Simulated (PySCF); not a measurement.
# SiH3O (SMILES O[SiH2]) at USVWN5/STO-3G

Aim: the energy change on altering one bond length of SiH3O at USVWN5/STO-3G, from 2 runs. Input form: a Python script.

The calculation is run with PySCF 2.14.0.

10 further runs of the same task are left out: 10 set aside as unsound or not needed.

**1. The system as given**

The species is SiH3O (5 atoms), meant as a doublet with charge 0. As SMILES, `O[SiH2]`. The coordinates come from a GFN2-xTB relaxation. This is one conformer, not always the lowest.

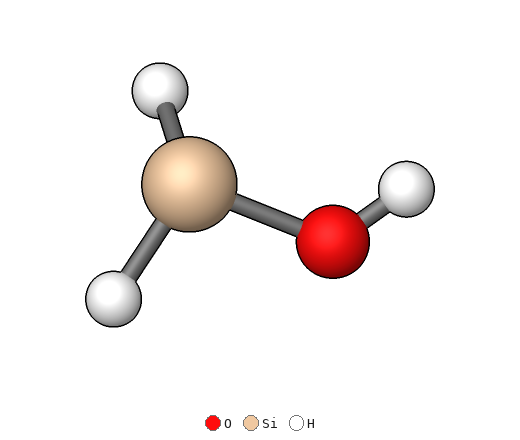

The structure, seen from a chosen angle (oxygen red, silicon light orange, hydrogen white).

**2. The energy at USVWN5/STO-3G**

File calc.py:

```python
# O[SiH2]
from pyscf import gto, dft

mol = gto.Mole()
mol.atom = [
    ('O', (0.557310, -0.433760, 0.798460)),
    ('Si', (0.001930, 0.341950, -0.533940)),
    ('H', (0.725690, -1.370660, 0.814800)),
    ('H', (-1.244820, -0.253580, -1.000760)),
    ('H', (-0.040110, 1.716040, -0.078560)),
]
mol.basis = 'sto-3g'
mol.verbose = 4
mol.spin = 1
mol.max_memory = 1860
mol.build()

mf = dft.UKS(mol, xc='svwn')
mf.grids.level = 5
mf.conv_tol = 1e-10
mf.kernel()
if not mf.converged:
    mf = mf.newton().run(mf.mo_coeff, mf.mo_occ)

etot = mf.e_tot
print('E(%s) = %.9f' % ('SVWN5', etot))
```

The run is started by

```console
$ OMP_NUM_THREADS=1 python calc.py
```

Standard output:

```text
PySCF version 2.14.0

[INPUT] num. atoms = 5
[INPUT] num. electrons = 25
[INPUT] charge = 0
[INPUT] spin (= nelec alpha-beta = 2S) = 1
[INPUT] symmetry False subgroup None
[INPUT] Mole.unit = angstrom
[INPUT] Symbol           X                Y                Z      unit          X                Y                Z       unit  Magmom
[INPUT]  1 O      0.557310000000  -0.433760000000   0.798460000000 AA    1.053163266481  -0.819687603791   1.508870721420 Bohr   0.0
[INPUT]  2 Si     0.001930000000   0.341950000000  -0.533940000000 AA    0.003647171420   0.646191848295  -1.009000366950 Bohr   0.0
[INPUT]  3 H      0.725690000000  -1.370660000000   0.814800000000 AA    1.371355351336  -2.590172009896   1.539748846296 Bohr   0.0
[INPUT]  4 H     -1.244820000000  -0.253580000000  -1.000760000000 AA   -2.352368874381  -0.479196750667  -1.891162316420 Bohr   0.0
[INPUT]  5 H     -0.040110000000   1.716040000000  -0.078560000000 AA   -0.075796914856   3.242845618799  -0.148456884346 Bohr   0.0

nuclear repulsion = 58.0136675160382
number of shells = 11
number of NR pGTOs = 51
number of NR cGTOs = 17
basis = sto-3g
ecp = {}

******** <class 'pyscf.dft.uks.UKS'> ********
method = UKS
initial guess = minao
damping factor = 0
level_shift factor = 0
DIIS = <class 'pyscf.scf.diis.CDIIS'>
diis_start_cycle = 1
diis_space = 8
diis_damp = 0
SCF conv_tol = 1e-10
SCF conv_tol_grad = None
SCF max_cycles = 50
direct_scf = True
direct_scf_tol = 1e-13
number electrons alpha = 13  beta = 12
XC library pyscf.dft.libxc version 7.0.0
    S. Lehtola, C. Steigemann, M. J.T. Oliveira, and M. A.L. Marques.,  SoftwareX 7, 1–5 (2018)
XC functionals = svwn
    P. A. M. Dirac.,  Math. Proc. Cambridge Philos. Soc. 26, 376 (1930)
    F. Bloch.,  Z. Phys. 57, 545 (1929)
    S. H. Vosko, L. Wilk, and M. Nusair.,  Can. J. Phys. 58, 1200 (1980)
radial grids:
    Treutler-Ahlrichs [JCP 102, 346 (1995); DOI:10.1063/1.469408] (M4) radial grids

becke partition: Becke, JCP 88, 2547 (1988); DOI:10.1063/1.454033
pruning grids: <function nwchem_prune>
grids dens level: 5
symmetrized grids: False
atomic radii adjust function: <function treutler_atomic_radii_adjust>
small_rho_cutoff = 0
Set gradient conv threshold to 1e-05
tot grids = 157152
init E= -360.256021484176
[... the frontier-level lines of each cycle are left out ...]

cycle= 1 E= -360.133559805528  delta_E= 0.122  |g|= 0.403  |ddm|= 1.88
cycle= 2 E= -359.341447131759  delta_E= 0.792  |g|= 1.18  |ddm|= 2.12
cycle= 3 E= -360.253379858794  delta_E= -0.912  |g|= 0.0412  |ddm|=  1.7
cycle= 4 E= -360.254446827109  delta_E= -0.00107  |g|= 0.0294  |ddm|= 0.144
cycle= 5 E= -360.255200330013  delta_E= -0.000754  |g|= 0.00373  |ddm|= 0.0508
cycle= 6 E= -360.255211085801  delta_E= -1.08e-05  |g|= 0.000863  |ddm|= 0.00656
cycle= 7 E= -360.255211746888  delta_E= -6.61e-07  |g|= 5.05e-05  |ddm|= 0.00177
cycle= 8 E= -360.255211749722  delta_E= -2.83e-09  |g|= 1.43e-05  |ddm|= 0.000139
cycle= 9 E= -360.255211749917  delta_E= -1.95e-10  |g|= 2.98e-06  |ddm|= 3.36e-05
cycle= 10 E= -360.255211749926  delta_E= -9.04e-12  |g|= 7.19e-07  |ddm|= 8.29e-06
Extra cycle  E= -360.255211749925  delta_E= 1.25e-12  |g|= 1.34e-06  |ddm|= 3.63e-06
converged SCF energy = -360.255211749925  <S^2> = 0.75018881  2S+1 = 2.0001888
E(SVWN5) = -360.255211750
```

Wall time 2 s (1 thread of Arm Neoverse V2, shared host); peak memory 0.14 GiB.

**3. The distorted shape at the same level**

File job.py:

```python
from pyscf import gto, dft

mol = gto.M(
    atom='''
O      1.196161    -5.493594    -0.040085
Si     0.146645    -4.027715    -2.557956
H      1.514353    -7.264079    -0.009207
H     -2.209371    -5.153104    -3.440118
H     -0.075797     3.242846    -0.148457
''',
    basis='sto-3g',
    spin=1,
    unit='bohr',
    verbose=3,
    max_memory=1860,
)

myscf = dft.UKS(mol)
myscf.xc = 'svwn'
myscf.conv_tol = 1e-10
myscf.grids.level = 5
myscf.kernel()
if not myscf.converged:
    myscf = myscf.newton().run(myscf.mo_coeff, myscf.mo_occ)

etot = myscf.e_tot
print('Final energy', etot)
```

The run is started by

```console
$ OMP_NUM_THREADS=1 python job.py
```

Standard output:

```text
WARN: HOMO 0.0903027670599981 >= LUMO 0.0904503607081366

converged SCF energy = -360.094146795037  <S^2> = 0.75001027  2S+1 = 2.0000103
Final energy -360.0941467950372
```

Wall time 2.2 s (1 thread of Arm Neoverse V2, shared host); peak memory 0.14 GiB.

**4. What came out**

At USVWN5/STO-3G:

| quantity | value |
| --- | --- |
| first shape: total energy | -360.25521 Eh |
| first shape: dipole moment | 1.37 D |
| first shape: HOMO energy (highest over α and β) | -0.12 eV |
| first shape: LUMO energy (lowest over α and β) | 1.10 eV |
| first shape: ⟨S²⟩ | 0.750 |
| distorted shape: total energy | -360.09415 Eh |
| distorted shape: dipole moment | 2.01 D |
| distorted shape: HOMO energy (highest over α and β) | -0.74 eV |
| distorted shape: LUMO energy (lowest over α and β) | 1.31 eV |
| distorted shape: ⟨S²⟩ | 0.750 |
| energy change with the Si2–H5 bond stretched from 1.448 to 4.055 Å | 4.383 eV |

In words: With the Si2–H5 bond stretched from 1.448 to 4.055 Å the energy rises by 4.38 eV (101 kcal/mol). The first shape isn't relaxed at this level, so the change isn't measured from a minimum. The minimal basis adds a large error of its own. Mulliken charges (first shape) run from -0.39 on O1 to +0.38 on Si2. Mulliken charges (distorted shape) run from -0.38 on O1 to +0.34 on Si2.
